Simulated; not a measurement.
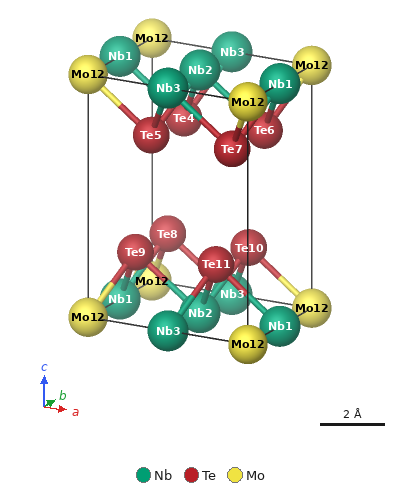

Fig. 1: The structure as given in the input (ball-and-stick view of the cell of the calculation, seen slightly off an axis; atoms are numbered from 1 in the order of the input). An atom can appear more than once, as a periodic image. Near neighbours in the periodic cell (some may lie outside the picture): Nb has 6 Te at 2.80 to 2.82 Å; Te has 3 Nb at 2.82 Å; Te has 1 Mo at 2.77 Å and 2 Nb at 2.80 Å; Mo has 6 Te at 2.77 Å.

**Run report: Nb3MoTe8, band-structure calculation**

- system: Nb3MoTe8 (P-3m1, 12 atoms in the cell)
- method: DFT PBE, scalar-relativistic, plane waves, PAW, no spin polarisation

The structure was made by a generator, so it may or may not be a known phase. Figures and captions count atoms from 1; the log counts them from 0 in places.

The input:
```yaml
crystal:
  lattice:
    - [7.2657958886, 2.8e-09, 0.0]
    - [-3.6328979468, 6.2923638169, 0.0]
    - [0.0, 0.0, 7.756885008]
  atoms:
    - { symbol: Nb, position: [0.0, 0.5, 0.0] }
    - { symbol: Nb, position: [0.5, 0.5, 0.0] }
    - { symbol: Nb, position: [0.5, 0.0, 0.0] }
    - { symbol: Te, position: [0.3333333333, 0.6666666667, 0.7577825067] }
    - { symbol: Te, position: [0.3292809927, 0.1646404963, 0.7626669913] }
    - { symbol: Te, position: [0.8353595037, 0.6707190073, 0.7626669913] }
    - { symbol: Te, position: [0.8353595037, 0.1646404963, 0.7626669913] }
    - { symbol: Te, position: [0.1646404963, 0.8353595037, 0.2373330087] }
    - { symbol: Te, position: [0.1646404963, 0.3292809927, 0.2373330087] }
    - { symbol: Te, position: [0.6707190073, 0.8353595037, 0.2373330087] }
    - { symbol: Te, position: [0.6666666667, 0.3333333333, 0.2422174933] }
    - { symbol: Mo, position: [0.0, 0.0, 0.0] }
basis:
  ecutwfc: 420
kpoints:
  mp_grid: { grid: [6, 6, 6] }
  band_path:
    path:
      - [[0.0, 0.0, 0.0], [0.5, 0.0, 0.0], [0.33333333, 0.33333333, 0.0], [0.0, 0.0, 0.0], [0.0, 0.0, 0.5], [0.5, 0.0, 0.5], [0.33333333, 0.33333333, 0.5], [0.0, 0.0, 0.5]]
      - [[0.5, 0.0, 0.5], [0.5, 0.0, 0.0]]
      - [[0.33333333, 0.33333333, 0.5], [0.33333333, 0.33333333, 0.0]]
    npoints: 10
hamiltonian:
  xc: pbe
scf:
  occupations: { method: gaussian, width: 0.1 }
  n_extra_bands: 30
output:
  forces: true
  stress: true
  eigenvalues: true
  populations: true
  dos: { projected: true, de: 0.02, nscf_kmesh: { grid: [8, 8, 8] } }
  bader: false
  write_density: true
  write_potential: true
  elf: true
  volumetric_format: npy
checkpoint:
  read: start.run
  write: ck
  compress: false
  write_wavefunctions: false
  write_every: 100000
```

Launch command:
```bash
dft run input.yaml --threads 1 --pin off --max-ram 2560MiB --backend cpu --events-out ev --progress --plain --runs-dir out
```

What the program printed:
```
Warning: checkpoint.read: spin treatment differs: saved collinear, current unpolarized; the saved charge density seeds this run and the saved magnetisation is not carried: this deck is unpolarised; the saved density holds an absolute magnetisation of 4.5e-7 μB; saved orbitals and DFT+U occupations are not carried; the saved PAW projector densities are carried summed over spin
scf.n_extra_bands = 30 over 91 filled bands (N_el = 181.0): the run solves 121 bands
Engine: dft, x86_64-unknown-linux-gnu
Pseudopotentials: kind: paw
Pseudopotential: Nb, paw, valence charge 13, recommended cutoff 420 eV (normal), Nb.paw
Pseudopotential: Te, paw, valence charge 16, recommended cutoff 420 eV (normal), Te.paw
Pseudopotential: Mo, paw, valence charge 14, recommended cutoff 420 eV (normal), Mo.paw
Functional definition: PBE
  parameter kappa = 0.804
  parameter beta = 0.06672455060314922
  exchange = pbe_x(kappa = kappa, mu = beta*pi^2/3)
  correlation = pbe_c(beta = beta)
Crystal: 12 atoms, lattice volume = 354.637 Å³
Basis set: ecut = 420 eV, 6913 PW (Γ), exchange–correlation on 100×100×108 points (8 copies of the dense FFT grid, shifted against one another)
Bands: 121, of which v1, the nominal top of the filled ones, is band 91 counted from 1 (90 counted from 0)
Symmetry: 12 space group operations
Space group: P-3m1 (ITA 164), of the structure as read, at distance tolerance 7.1e-5 Å
k-points: 34 of 216
Non-local potential: Nb, projectors of the file, l = 0: 3, l = 1: 2, l = 2: 2, l = 3: 1
Non-local potential: Te, projectors of the file, l = 0: 2, l = 1: 2, l = 2: 2, l = 3: 2
Non-local potential: Mo, projectors of the file, l = 0: 3, l = 1: 2, l = 2: 2, l = 3: 1
PAW form: soft (Blöchl's): semilocal exchange-correlation on the pseudo side does not see the compensation charge
PAW one-centre angular grid: Nb, 590 points (default); XC on 64 Gauss nodes
PAW one-centre angular grid: Te, 590 points (default); XC on 64 Gauss nodes
PAW one-centre angular grid: Mo, 590 points (default); XC on 64 Gauss nodes
Initial density: read from a saved state, or passed on in memory by an earlier SCF of this step, an earlier step, the calling program or the single point that the run made first
Initial wavefunctions: pseudopotential atomic-orbital guess
Functional: x = pbe(κ = 0.804, μ = 0.2195149727645171), c = pbe(β = 0.06672455060314922)
iter 1 solved again at ethr=2.21e-7 eV; its pass at ethr=3.10e-3 eV (dr2=4.00e-4 eV) is discarded
SCF iter   1: F=—  HF=-74456.684987 eV  |F-HF|=—  |Δ(HF+E_count)|=         —  Δρ=4.28e-7  dr2=4.70e-10  ethr=2.21e-7  ⟨swp⟩=4.2  Hψ=27875  notcnv=0  defer=1
eigensolver tolerance schedule: the retry pair's looser diagonalisation over-reported the residual by 852760.77 of it (diagonalisation noise at an unbounded share of the residual, at the tolerance the schedule requests for it); recorded, not acted on — ethr = c·dr2/N_el stays at c = 1.0e-1
preconditioner: auto → LDOS  [metal: Δε(μ)=0.030 eV  Ē_g=8.441 eV  σ=0.100 eV  W_gap=0.17  n_scr=84 (ndim 8)  ℏωp=16.4 eV  f_vac=0.118  D(μ)=7.91/eV (n_scr^D=58)  β→1.0]
SCF iter   2: F=—  HF=-74456.684985 eV  |F-HF|=—  |Δ(HF+E_count)|=   2.37e-6  Δρ=4.52e-7  dr2=5.81e-10  ethr=1.00e-12  ⟨swp⟩=16.2  Hψ=32129  notcnv=0
SCF iter   3: F=-74456.684985 eV  HF=-74456.684985 eV  |F-HF|=0.00e0  |Δ(HF+E_count)|=  5.82e-11  Δρ=2.15e-7  dr2=8.49e-11  ethr=1.00e-12  ⟨swp⟩=6.0  Hψ=17518  notcnv=0
SCF 1 converged in 3 iterations: F = -74456.684985 eV  dr2 = 8.49e-11
  greatest PAW one-centre occupation: 0.998 electrons in one spin orbital (limit 2), on the Mo atom at site 11 (counted from 0), in its partial waves of l = 0
NSCF: frozen V_eff on 93 k-points
NSCF: frozen V_eff on 65 k-points
SCF converged after 3 iterations
Free energy (F): -74456.684985 eV
Harris-Foulkes:  -74456.684985 eV  (|F-HF|=0.00e0)
Internal energy: -74456.645427 eV  (E = F + TS)
E sigma→0 (E₀):  -74456.665206 eV
Entropy (-TS):   -0.039558 eV (-3.297 meV/atom)
Fermi energy:    10.073536 eV
--- Per-component energies (eV) ---
  E_band       = -2656.384649
  E_kinetic    = 3063.627848
  E_local      = -17428.372721  (includes V_loc(G=0)·N_el)
  E_nonlocal   = -1976.973789
  E_hartree    = 9446.229990
  E_xc         = -1702.053300
  E_vxc        = -1697.955289  (∫ρ·V_xc dr)
  E_paw        = -49722.665876  (= ΣΔE_a)
  E_vpaw       = -3509.167961  (= ΣTr[D̂ρ^β])
  E_aug_tail   = -0.001516  (compensation charges beyond the density's cutoff)
  E_ewald      = -16136.436064
  E_smearing   = -0.039558  (= −TS)
  E_closure    = -0.000000  (closes the sum)
  Σ components = -74456.684985   (vs F -74456.684985, Δ=0.00e0)
--- Forces (eV/Å), atoms counted from 1 ---
  atom   1  Nb     0.00000000    -0.00000000     0.00000000
  atom   2  Nb     0.00000000    -0.00000000    -0.00000000
  atom   3  Nb    -0.00000000     0.00000000    -0.00000000
  atom   4  Te    -0.00000000     0.00000000     0.00087873
  atom   5  Te     0.00050009     0.00028873    -0.00353861
  atom   6  Te     0.00000000    -0.00057745    -0.00353861
  atom   7  Te    -0.00050009     0.00028873    -0.00353861
  atom   8  Te     0.00050009    -0.00028873     0.00353861
  atom   9  Te    -0.00000000     0.00057745     0.00353861
  atom  10  Te    -0.00050009    -0.00028873     0.00353861
  atom  11  Te     0.00000000    -0.00000000    -0.00087873
  atom  12  Mo    -0.00000000     0.00000000     0.00000000
  max |Σ_I F_I| component: 1.19e-18 eV/Å
--- Stress (GPa, compression-positive) ---
        0.010611       0.000000      -0.000000
        0.000000       0.010611      -0.000000
       -0.000000      -0.000000       0.036781
  P = ⅓ Tr σ = 0.0193 GPa (0.193 kbar)
--- Band table (eV; the first three rows and the last of 34) ---
  k-point 0: bands = ["-51.0084", "-45.1811", "-45.1732", "-45.1732", "-26.6882", "-26.6761", "-26.6761", "-26.6729", "-26.6709", "-26.6709", "-26.6697", "-26.6697", "-26.6648", "-26.6648", "-26.6569", "-26.6561", "-26.6285", "-26.6277", "-26.6277", "-26.6239", "-26.6211", "-26.6211", "-26.6206", "-26.6204", "-26.6204", "-26.6187", "-26.6163", "-26.6163", "-26.6010", "-26.6010", "-26.5992", "-26.5992", "-26.5941", "-26.5937", "-26.5885", "-26.5885", "-26.5867", "-26.5867", "-26.5553", "-26.5553", "-26.5518", "-26.5518", "-26.5237", "-26.5229", "-25.1131", "-25.1131", "-25.0293", "-21.3568", "-21.3568", "-21.3471", "-21.2937", "-21.2185", "-21.2185", "-21.1988", "-21.1628", "-21.1628", "-2.4646", "-1.5617", "-0.7648", "-0.7648", "-0.7206", "-0.4715", "-0.4715", "-0.4084", "4.5780", "4.6243", "4.6243", "4.8552", "5.7667", "5.8185", "5.8185", "6.8545", "6.8545", "6.8871", "7.6815", "7.6815", "7.7835", "7.7929", "7.7929", "7.8728", "8.1126", "8.1126", "8.7138", "9.0205", "9.1044", "9.1044", "9.4805", "9.5171", "9.5189", "9.5189", "10.0827", "10.0827", "11.3503", "11.3503", "11.3602", "11.3602", "11.6932", "11.7588", "12.0363", "12.0363", "13.1172", "13.1173", "13.1173", "13.6027", "13.6027", "13.8155", "13.8377", "13.8377", "14.8262", "14.9227", "14.9248", "14.9248", "15.8194", "15.8194", "15.8207", "15.8586", "16.4003", "16.5111", "16.5111", "16.7320", "16.7320"]
  k-point 1: bands = ["-51.0084", "-45.1811", "-45.1732", "-45.1732", "-26.6882", "-26.6761", "-26.6761", "-26.6728", "-26.6709", "-26.6709", "-26.6697", "-26.6697", "-26.6648", "-26.6648", "-26.6569", "-26.6561", "-26.6285", "-26.6277", "-26.6277", "-26.6238", "-26.6211", "-26.6211", "-26.6205", "-26.6203", "-26.6203", "-26.6188", "-26.6163", "-26.6163", "-26.6010", "-26.6010", "-26.5992", "-26.5992", "-26.5940", "-26.5937", "-26.5885", "-26.5885", "-26.5867", "-26.5867", "-26.5553", "-26.5553", "-26.5518", "-26.5518", "-26.5237", "-26.5229", "-25.1131", "-25.1131", "-25.0293", "-21.3568", "-21.3568", "-21.3471", "-21.2937", "-21.2185", "-21.2185", "-21.1988", "-21.1628", "-21.1628", "-2.4437", "-1.5951", "-0.7746", "-0.7746", "-0.7302", "-0.4593", "-0.4593", "-0.3962", "4.5813", "4.6282", "4.6282", "4.9700", "5.7211", "5.7694", "5.7694", "6.8369", "6.8369", "6.8699", "7.6744", "7.6744", "7.7749", "7.9094", "7.9094", "7.9862", "8.1142", "8.1142", "8.2814", "9.0087", "9.0696", "9.0696", "9.5414", "9.5439", "9.5439", "9.7370", "10.0816", "10.0816", "11.3467", "11.3467", "11.3508", "11.3508", "11.7164", "11.7588", "12.0746", "12.0746", "13.1781", "13.1781", "13.2014", "13.5552", "13.5552", "13.7572", "13.8580", "13.8580", "14.7319", "14.7887", "14.7887", "15.1695", "15.3411", "15.3845", "15.3845", "15.9169", "16.1122", "16.1639", "16.1639", "17.0335", "17.0335"]
  k-point 2: bands = ["-51.0084", "-45.1811", "-45.1732", "-45.1732", "-26.6883", "-26.6761", "-26.6761", "-26.6728", "-26.6709", "-26.6709", "-26.6697", "-26.6697", "-26.6648", "-26.6648", "-26.6569", "-26.6561", "-26.6286", "-26.6278", "-26.6278", "-26.6237", "-26.6211", "-26.6211", "-26.6205", "-26.6203", "-26.6203", "-26.6188", "-26.6163", "-26.6163", "-26.6011", "-26.6011", "-26.5992", "-26.5992", "-26.5940", "-26.5938", "-26.5884", "-26.5884", "-26.5868", "-26.5868", "-26.5553", "-26.5553", "-26.5518", "-26.5518", "-26.5237", "-26.5230", "-25.1131", "-25.1131", "-25.0293", "-21.3568", "-21.3568", "-21.3471", "-21.2937", "-21.2185", "-21.2185", "-21.1988", "-21.1628", "-21.1628", "-2.3965", "-1.6666", "-0.7924", "-0.7924", "-0.7476", "-0.4367", "-0.4367", "-0.3736", "4.5866", "4.6354", "4.6354", "5.2460", "5.6410", "5.6828", "5.6828", "6.8010", "6.8010", "6.8338", "7.6514", "7.6606", "7.6606", "7.7582", "8.1062", "8.1062", "8.1749", "8.1749", "8.2393", "8.9269", "8.9707", "8.9707", "9.5903", "9.5944", "9.5944", "9.9965", "10.0791", "10.0791", "11.3225", "11.3225", "11.3493", "11.3493", "11.7564", "11.7587", "12.1404", "12.1404", "13.3046", "13.3046", "13.4635", "13.5562", "13.5562", "13.6443", "13.9001", "13.9001", "14.4339", "14.4640", "14.4640", "14.7980", "14.8405", "14.8405", "15.6083", "15.6496", "15.7022", "15.7022", "16.2797", "17.5361", "17.5361"]
  k-point 33: bands = ["-51.0084", "-45.1772", "-45.1772", "-45.1732", "-26.6844", "-26.6744", "-26.6744", "-26.6710", "-26.6710", "-26.6709", "-26.6671", "-26.6671", "-26.6643", "-26.6636", "-26.6636", "-26.6617", "-26.6265", "-26.6265", "-26.6257", "-26.6236", "-26.6236", "-26.6219", "-26.6204", "-26.6201", "-26.6201", "-26.6187", "-26.6179", "-26.6179", "-26.6010", "-26.6002", "-26.6002", "-26.5990", "-26.5917", "-26.5913", "-26.5903", "-26.5903", "-26.5889", "-26.5889", "-26.5552", "-26.5536", "-26.5536", "-26.5519", "-26.5235", "-26.5235", "-25.1126", "-25.1126", "-25.0292", "-21.3485", "-21.3283", "-21.3283", "-21.2798", "-21.2798", "-21.2281", "-21.1816", "-21.1816", "-21.1629", "-1.4768", "-1.3645", "-1.3645", "-1.1894", "-1.0892", "-1.0892", "-0.3822", "-0.3822", "5.8026", "5.8971", "5.8971", "6.1637", "6.1656", "6.1656", "6.4535", "6.5425", "6.5425", "6.8475", "6.8656", "6.8656", "6.9636", "7.5038", "7.5038", "7.7768", "7.7768", "7.8746", "8.1522", "8.1522", "8.1694", "8.6701", "8.7497", "8.7497", "10.1568", "10.1568", "10.1911", "10.7147", "10.7147", "10.8506", "10.9676", "10.9676", "11.2528", "11.8563", "11.8833", "11.8833", "12.2482", "12.2482", "12.4994", "12.9896", "12.9896", "13.1718", "13.4301", "13.4301", "15.7344", "16.1466", "16.1466", "16.1826", "16.5979", "16.5979", "16.6028", "17.1455", "17.1455", "17.2373", "17.7505", "17.8038", "17.8038"]
--- Löwdin populations: 12 sites ---
  site symbol       q [e]
     0     Nb     12.9743
     1     Nb     12.9743
     2     Nb     12.9743
     3     Te     15.9395
     4     Te     15.9208
     5     Te     15.9208
     6     Te     15.9208
     7     Te     15.9208
     8     Te     15.9208
     9     Te     15.9208
    10     Te     15.9395
    11     Mo     13.9800
  spilling = 0.003832 (of n_electrons = 181.000000)
```

File populations.tsv:
```
# site	symbol	l	j	q
# orbitals = lowdin
# n_electrons = 181.000000
# spilling = 0.003832
0	Nb	0_4S	-	1.959146
0	Nb	0_5S	-	0.584315
0	Nb	1_4P	-	5.996004
0	Nb	2_4D	-	4.434794
1	Nb	0_4S	-	1.959146
1	Nb	0_5S	-	0.584315
1	Nb	1_4P	-	5.996004
1	Nb	2_4D	-	4.434794
2	Nb	0_4S	-	1.959146
2	Nb	0_5S	-	0.584315
2	Nb	1_4P	-	5.996004
2	Nb	2_4D	-	4.434794
3	Te	0_5S	-	1.809744
3	Te	1_5P	-	4.131863
3	Te	2_4D	-	9.997854
4	Te	0_5S	-	1.813639
4	Te	1_5P	-	4.109246
4	Te	2_4D	-	9.997885
5	Te	0_5S	-	1.813639
5	Te	1_5P	-	4.109246
5	Te	2_4D	-	9.997885
6	Te	0_5S	-	1.813639
6	Te	1_5P	-	4.109246
6	Te	2_4D	-	9.997885
7	Te	0_5S	-	1.813639
7	Te	1_5P	-	4.109246
7	Te	2_4D	-	9.997885
8	Te	0_5S	-	1.813639
8	Te	1_5P	-	4.109246
8	Te	2_4D	-	9.997885
9	Te	0_5S	-	1.813639
9	Te	1_5P	-	4.109246
9	Te	2_4D	-	9.997885
10	Te	0_5S	-	1.809744
10	Te	1_5P	-	4.131863
10	Te	2_4D	-	9.997854
11	Mo	0_4S	-	1.976472
11	Mo	0_5S	-	0.553983
11	Mo	1_4P	-	5.996995
11	Mo	2_4D	-	5.452552
```

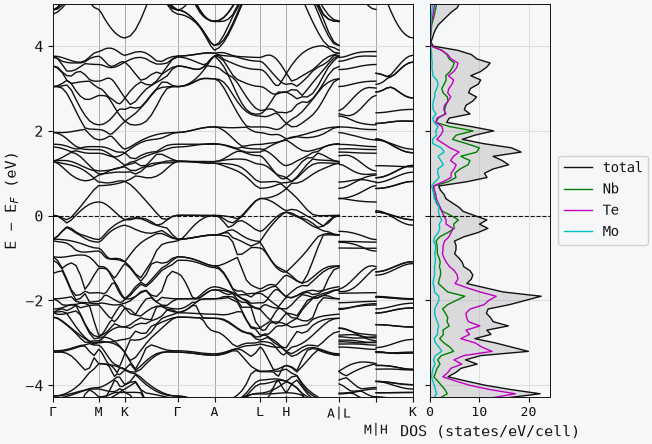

Fig. 2: Band structure along Γ–M–K–Γ–A–L–H–A|L–M|H–K and density of states (projected on Löwdin-orthogonalised atomic shells), with energies from the Fermi level. Bands cross the Fermi level: a metal at this level of theory.

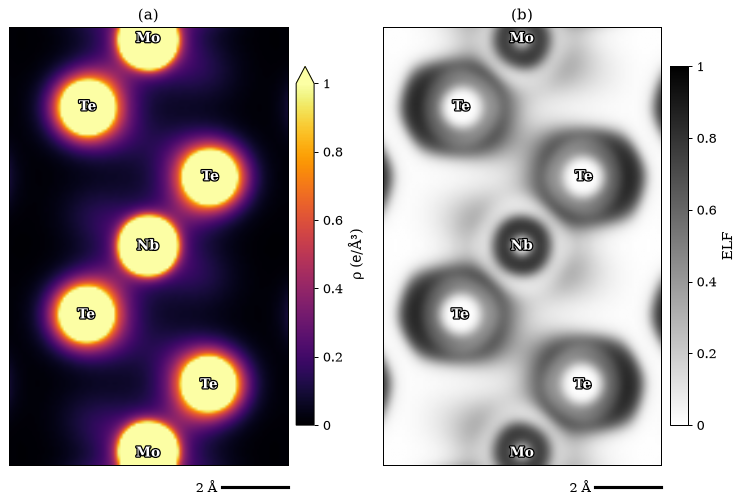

Fig. 3: (a) valence electron density; (b) ELF on the (110) plane of the conventional cell. Te–Mo (2.77 Å): ρ at the midpoint is about 0.4 e/Å³; the ELF is about 0.50 at the midpoint. Nb–Te (2.82 Å): ρ at the midpoint is about 0.38 e/Å³; the ELF is about 0.50 at the midpoint. Away from the nuclei the density in this plane falls to 0.007 e/Å³ at its lowest. The strong features right at Nb and Mo lie inside the PAW spheres (semicore, d or f shells) and say nothing about bonding. In a PAW calculation such maps are meaningful between the atoms, not at the nuclei.

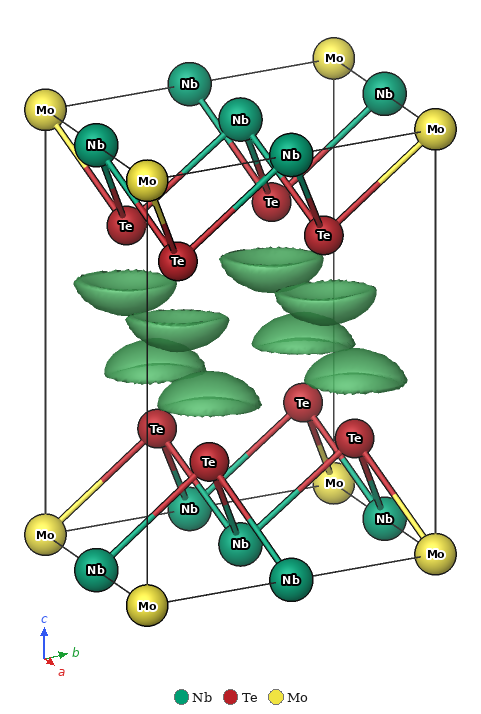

Fig. 4: Isosurface of the ELF at 0.75 (green), seen slightly off an axis. Only the valence region is drawn (cores and ρ < 0.01 e/Å³ removed). Sticks mark near contacts. The outline is the cell set on symmetry axes. Profiles from the grid: Te–Mo (2.77 Å): the ELF is about 0.50 at the midpoint. Nb–Te (2.80 Å): the ELF is about 0.50 at the midpoint.

Key numbers:

```tsv
quantity	value
outcome	converged
space group (tolerance 0.01 Å)	P-3m1 (164)
electrons treated	181
free energy	−74456.6850 eV
Fermi energy	10.074 eV
gap on the k-point mesh	none (metallic)
pressure	0.02 GPa
largest force (length of the vector)	0.004 eV/Å
hardware	1 thread of Intel Xeon @ 2.50GHz (Skylake/Cascade Lake), 189 GiB of memory available, shared host
wall time	11 min
peak memory	2 GiB
```
